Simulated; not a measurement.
**FH6O2ScSi2: a spread of methods and bases**

How do the results and run time of FH6O2ScSi2 respond when the settings are drawn wide?

The runs use an electronic-structure code, Gaussian basis; the settings change from run to run.

**1. The relaxed structure**

The structure was relaxed beforehand with PBE0-D4 in a triple-zeta def2 set.

12 atoms, charge 0, spin multiplicity 1.

Atoms are counted from 1 here; the program's logs count them from 0.

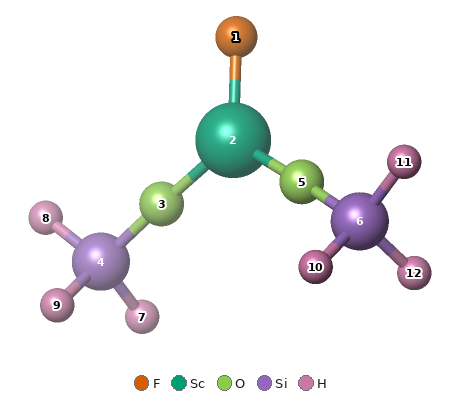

The structure; fluorine orange, scandium teal, oxygen green, silicon purple, hydrogen pink; atoms are numbered from 1 in the order of the file.

**2. wPBEh/def2-SVPD**

Options: a grid of angular degree 23.

File in.yaml:

```yaml
crystal:
  periodic: [false, false, false]
  atoms:
    - {symbol: F, position_ang: [-3.033726, 0.504801, -0.862930]}
    - {symbol: Sc, position_ang: [-1.279339, 0.217163, -0.363046]}
    - {symbol: O, position_ang: [-0.893054, -0.799104, 1.175876]}
    - {symbol: Si, position_ang: [-0.505624, -1.674814, 2.497659]}
    - {symbol: O, position_ang: [0.124155, 0.936126, -1.394524]}
    - {symbol: Si, position_ang: [1.383097, 1.528185, -2.247950]}
    - {symbol: H, position_ang: [0.176045, -2.934986, 2.094445]}
    - {symbol: H, position_ang: [-1.728162, -2.021474, 3.271451]}
    - {symbol: H, position_ang: [0.409289, -0.898472, 3.378299]}
    - {symbol: H, position_ang: [2.313192, 2.263983, -1.348565]}
    - {symbol: H, position_ang: [0.905848, 2.462761, -3.302550]}
    - {symbol: H, position_ang: [2.128290, 0.415842, -2.898154]}
basis:
  gaussian: {orbitals: def2-SVPD, final_grid: {core_spheres: 8, valence_spheres: 7, degree: 23}}
hamiltonian: {xc: {name: wPBEh}}
output: {forces: true}
```

The run is started by

```console
$ dft run in.yaml --threads 2 --pin off --events-out ev --progress --plain --max-ram 20480MiB --backend cpu
```

Standard output (excerpt; [...] marks lines left out):

```text
Functional definition: wPBEh
  name "wPBEh"
  cite "Heyd, Scuseria & Ernzerhof, J. Chem. Phys. 118, 8207 (2003) doi:10.1063/1.1564060"
  cite "Krukau, Vydrov, Izmaylov & Scuseria, J. Chem. Phys. 125, 224106 (2006) doi:10.1063/1.2404663"
  cite "Heyd & Scuseria, J. Chem. Phys. 120, 7274 (2004) doi:10.1063/1.1668634"
  cite "Ernzerhof & Perdew, J. Chem. Phys. 109, 3313 (1998) doi:10.1063/1.476928"
  cite "Perdew, Burke & Ernzerhof, Phys. Rev. Lett. 77, 3865 (1996) doi:10.1103/PhysRevLett.77.3865"
  parent pbe
[...]
1967 factors; integrals over basis functions are off by at most 8.3e-4 eV
210 factors; integrals over basis functions are off by at most 5.2e-7 eV
[...]
mean field -43342.55622174 eV, -1592.8095625091 hartree, gradient 2.2e-5 eV, S^2 0.000000; 0 other end points of the search recorded, 0 dependent functions left out
[...]
reference -43342.55629341 eV, -1592.8095651430 hartree; 40, 40 occupied and 159, 159 virtual orbitals, 1967 factors
Total energy: -43342.55629341 eV, -1592.8095651430 hartree
Atom 0 at    -3.033726     0.504801    -0.862930 Å, force    -0.225739     0.037181    -0.064469 eV/Å
Atom 1 at    -1.279339     0.217163    -0.363046 Å, force     0.127836    -0.019907     0.035796 eV/Å
Atom 2 at    -0.893054    -0.799104     1.175876 Å, force    -0.209294     0.459124    -0.693719 eV/Å
Atom 3 at    -0.505624    -1.674814     2.497659 Å, force     0.202318    -0.452627     0.685241 eV/Å
Atom 4 at     0.124155     0.936126    -1.394524 Å, force    -0.666824    -0.311589     0.447258 eV/Å
Atom 5 at     1.383097     1.528185    -2.247950 Å, force     0.654580     0.310681    -0.440860 eV/Å
Atom 6 at     0.176045    -2.934986     2.094445 Å, force     0.058584    -0.107285    -0.040573 eV/Å
Atom 7 at    -1.728162    -2.021474     3.271451 Å, force    -0.111626    -0.027959     0.063159 eV/Å
Atom 8 at     0.409289    -0.898472     3.378299 Å, force     0.080213     0.071647     0.071865 eV/Å
Atom 9 at     2.313192     2.263983    -1.348565 Å, force     0.078702     0.060617     0.083375 eV/Å
Atom 10 at     0.905848     2.462761    -3.302550 Å, force    -0.049215     0.079456    -0.093357 eV/Å
Atom 11 at     2.128290     0.415842    -2.898154 Å, force     0.060465    -0.099339    -0.053715 eV/Å
Dipole moment:     0.177850    -0.028110     0.052085 e Å
```

It took 9.5 s on 2 threads, shared host; peak memory 0.74 GiB.

Largest force 0.861 eV/Å, dipole 0.90 D.

**3. rPW86-PBE/aug-pcseg-2**

This run has D3(BJ) with three-body dispersion.

Changes to in.yaml since step 2:

```diff
@@ -16,4 +16,4 @@
 basis:
-  gaussian: {orbitals: def2-SVPD, final_grid: {core_spheres: 8, valence_spheres: 7, degree: 23}}
-hamiltonian: {xc: {name: wPBEh}}
+  gaussian: {orbitals: aug-pcseg-2}
+hamiltonian: {xc: {name: rPW86-PBE}, dispersion: d3bjatm}
 output: {forces: true}
```

The run is started by

```console
$ dft run in.yaml --threads 2 --pin off --events-out ev --progress --plain --max-ram 20480MiB --backend cuda --devices 0, --max-vram 18GiB
```

Standard output (excerpt; [...] marks lines left out):

```text
Functional definition: rPW86-PBE
  name "rPW86-PBE"
  cite "Murray, Lee & Langreth, J. Chem. Theory Comput. 5, 2754 (2009) doi:10.1021/ct900365q"
  cite "Perdew, Burke & Ernzerhof, Phys. Rev. Lett. 77, 3865 (1996) doi:10.1103/PhysRevLett.77.3865"
  parent pbe
[...]
2094 factors; their error is unknown
[...]
mean field -43418.86205338 eV, -1595.6137500998 hartree, gradient 7.6e-6 eV, S^2 0.000000; 0 other end points of the search recorded, 0 dependent functions left out
[...]
reference -43418.86227602 eV, -1595.6137582820 hartree; 40, 40 occupied and 417, 417 virtual orbitals, 2094 factors
Total energy: -43419.10441121 eV, -1595.6226565859 hartree
Atom 0 at    -3.033726     0.504801    -0.862930 Å, force    -0.640698     0.104962    -0.182855 eV/Å
Atom 1 at    -1.279339     0.217163    -0.363046 Å, force     0.033181    -0.003057     0.009635 eV/Å
Atom 2 at    -0.893054    -0.799104     1.175876 Å, force    -0.027862     0.027140    -0.042573 eV/Å
Atom 3 at    -0.505624    -1.674814     2.497659 Å, force     0.141030    -0.326979     0.499071 eV/Å
Atom 4 at     0.124155     0.936126    -1.394524 Å, force    -0.056919    -0.015252     0.018539 eV/Å
Atom 5 at     1.383097     1.528185    -2.247950 Å, force     0.470973     0.230524    -0.321689 eV/Å
Atom 6 at     0.176045    -2.934986     2.094445 Å, force     0.030967    -0.058117    -0.017342 eV/Å
Atom 7 at    -1.728162    -2.021474     3.271451 Å, force    -0.055119    -0.019854     0.039968 eV/Å
Atom 8 at     0.409289    -0.898472     3.378299 Å, force     0.042712     0.033733     0.041760 eV/Å
Atom 9 at     2.313192     2.263983    -1.348565 Å, force     0.045665     0.032693     0.039911 eV/Å
Atom 10 at     0.905848     2.462761    -3.302550 Å, force    -0.018155     0.043631    -0.053923 eV/Å
Atom 11 at     2.128290     0.415842    -2.898154 Å, force     0.034225    -0.049425    -0.030503 eV/Å
Dipole moment:     0.144236    -0.022750     0.042302 e Å
```

It took 5.5 s on 1 × H100 (card shared with other runs) with 2 threads, shared host; peak host memory 1 GiB.

Largest force 0.674 eV/Å, dipole 0.73 D.

**4. wB97X/6-31G**

Changes to in.yaml since step 3:

```diff
@@ -16,4 +16,3 @@
 basis:
-  gaussian: {orbitals: aug-pcseg-2}
-hamiltonian: {xc: {name: rPW86-PBE}, dispersion: d3bjatm}
-output: {forces: true}
+  gaussian: {orbitals: 6-31G}
+hamiltonian: {xc: {name: wB97X}}
```

The run is started by

```console
$ dft run in.yaml --threads 2 --pin off --events-out ev --progress --plain --max-ram 20480MiB --backend cpu
```

Standard output (excerpt; [...] marks lines left out):

```text
Functional definition: wB97X
  name "wB97X"
  cite "Chai & Head-Gordon, J. Chem. Phys. 128, 084106 (2008) doi:10.1063/1.2834918"
  cite "Becke, J. Chem. Phys. 107, 8554 (1997) doi:10.1063/1.475007"
[...]
  # The coefficients of nought are those of the uniform gas.
[...]
      + exact_x_lr(omega)
[...]
      + integral(e_c_pw_opposite_spin*poly(b97_u_opposite, 1, cos1, cos2, cos3, cos4))
1097 factors; integrals over basis functions are off by at most 2.3e-4 eV
388 factors; integrals over basis functions are off by at most 4.8e-5 eV
[...]
mean field -43363.36549794 eV, -1593.5742893044 hartree, gradient 4.6e-5 eV, S^2 0.000000; 0 other end points of the search recorded, 0 dependent functions left out
reference -43363.36543299 eV, -1593.5742869176 hartree; 40, 40 occupied and 54, 54 virtual orbitals, 1097 factors
Total energy: -43363.36543299 eV, -1593.5742869176 hartree
```

It took 8.5 s on 2 threads, shared host; peak memory 0.4 GiB.

**5. RPBE/6-31G***

Set apart from the defaults: charge -1, multiplicity 2, restricted open-shell orbitals, finite nuclei, relativity set to none.

Changes to in.yaml since step 4:

```diff
@@ -16,3 +16,6 @@
 basis:
-  gaussian: {orbitals: 6-31G}
-hamiltonian: {xc: {name: wB97X}}
+  gaussian: {orbitals: "6-31G*", nuclear_model: gaussian}
+total_charge: -1
+magnetization: {spin_polarized: false, initial_magnetization: 1}
+hamiltonian: {xc: {name: RPBE}, pseudopotentials: {relativity: none}}
+output: {forces: true}
```

Launched as before.

Standard output (excerpt; [...] marks lines left out):

```text
Functional definition: RPBE
  name "RPBE"
  cite "Hammer, Hansen & Nørskov, Phys. Rev. B 59, 7413 (1999) doi:10.1103/PhysRevB.59.7413"
  cite "Perdew, Burke & Ernzerhof, Phys. Rev. Lett. 77, 3865 (1996) doi:10.1103/PhysRevLett.77.3865"
[...]
1501 factors; their error is unknown
[...]
mean field -43365.49033259 eV, -1593.6523755376 hartree, gradient 2.4e-5 eV, S^2 0.750000; 6 other end points of the search recorded, 0 dependent functions left out
[...]
reference -43365.49041084 eV, -1593.6523784133 hartree; 41, 40 occupied and 90, 91 virtual orbitals, 1501 factors
Total energy: -43365.49041084 eV, -1593.6523784133 hartree
Atom 0 at    -3.033726     0.504801    -0.862930 Å, force    -0.839919     0.137315    -0.240442 eV/Å
Atom 1 at    -1.279339     0.217163    -0.363046 Å, force    -0.524995     0.094255    -0.143958 eV/Å
Atom 2 at    -0.893054    -0.799104     1.175876 Å, force     0.138172    -0.665179     1.000209 eV/Å
Atom 3 at    -0.505624    -1.674814     2.497659 Å, force    -0.173685     0.537137    -0.814266 eV/Å
Atom 4 at     0.124155     0.936126    -1.394524 Å, force     0.817567     0.502274    -0.730728 eV/Å
Atom 5 at     1.383097     1.528185    -2.247950 Å, force    -0.718716    -0.386628     0.557139 eV/Å
Atom 6 at     0.176045    -2.934986     2.094445 Å, force     0.244899    -0.509291     0.148802 eV/Å
Atom 7 at    -1.728162    -2.021474     3.271451 Å, force    -0.271743    -0.264881     0.469219 eV/Å
Atom 8 at     0.409289    -0.898472     3.378299 Å, force     0.307435     0.039856     0.494358 eV/Å
Atom 9 at     2.313192     2.263983    -1.348565 Å, force     0.484258     0.317914     0.069861 eV/Å
Atom 10 at     0.905848     2.462761    -3.302550 Å, force     0.102819     0.375191    -0.462288 eV/Å
Atom 11 at     2.128290     0.415842    -2.898154 Å, force     0.433908    -0.177965    -0.347907 eV/Å
Dipole moment:     0.401056    -0.070420     0.112564 e Å
```

Run time: 12 s. Hardware: 2 threads, shared host; peak memory 0.31 GiB.

Largest force 1.209 eV/Å.

**6. SVWN5/def2-TZVPP**

Options: charge -1, multiplicity 2.

Changes to in.yaml since step 5:

```diff
@@ -16,6 +16,5 @@
 basis:
-  gaussian: {orbitals: "6-31G*", nuclear_model: gaussian}
+  gaussian: {orbitals: def2-TZVPP}
 total_charge: -1
-magnetization: {spin_polarized: false, initial_magnetization: 1}
-hamiltonian: {xc: {name: RPBE}, pseudopotentials: {relativity: none}}
-output: {forces: true}
+magnetization: {spin_polarized: true, initial_magnetization: 1}
+hamiltonian: {xc: {name: SVWN5}}
```

Launched as before.

Standard output:

```text
Functional definition: SVWN5
  name "SVWN5"
  cite "Dirac, Proc. Camb. Phil. Soc. 26, 376 (1930) doi:10.1017/S0305004100016108"
  cite "Slater, Phys. Rev. 81, 385 (1951) doi:10.1103/PhysRev.81.385"
  cite "Vosko, Wilk & Nusair, Can. J. Phys. 58, 1200 (1980) doi:10.1139/p80-159"
  exchange = slater_x
  correlation = vwn5_c
1827 factors; their error is unknown
mean field evaluation 1: about -43204.7614 eV, gradient 4.9e1 eV
mean field evaluation 2: about -43123.4885 eV, gradient 1.5e2 eV
mean field evaluation 4: about -43213.3723 eV, gradient 1.2e1 eV
mean field evaluation 8: about -43213.9325 eV, gradient 1.5e-1 eV
mean field evaluation 16: about -43213.8638 eV, gradient 2.6e-3 eV
mean field evaluation 32: about -43211.6523 eV, gradient 3.7e0 eV
mean field -43213.86375189 eV, -1588.0802014729 hartree, gradient 1.9e-5 eV, S^2 0.751030; 3 other end points of the search recorded, 0 dependent functions left out
reference -43213.86381636 eV, -1588.0802038424 hartree; 41, 40 occupied and 284, 285 virtual orbitals, 1827 factors
Total energy: -43213.86381636 eV, -1588.0802038424 hartree
```

Run time: 13 s. Hardware: 2 threads, shared host; peak memory 0.78 GiB.

⟨S²⟩ 0.751.

[end of part 1 of 2]

Hardware for the timed runs behind this: 2 threads (processor not recorded), plus one NVIDIA H100 GPU for one of the runs. Some GPUs were shared with other jobs. The program was a development build.
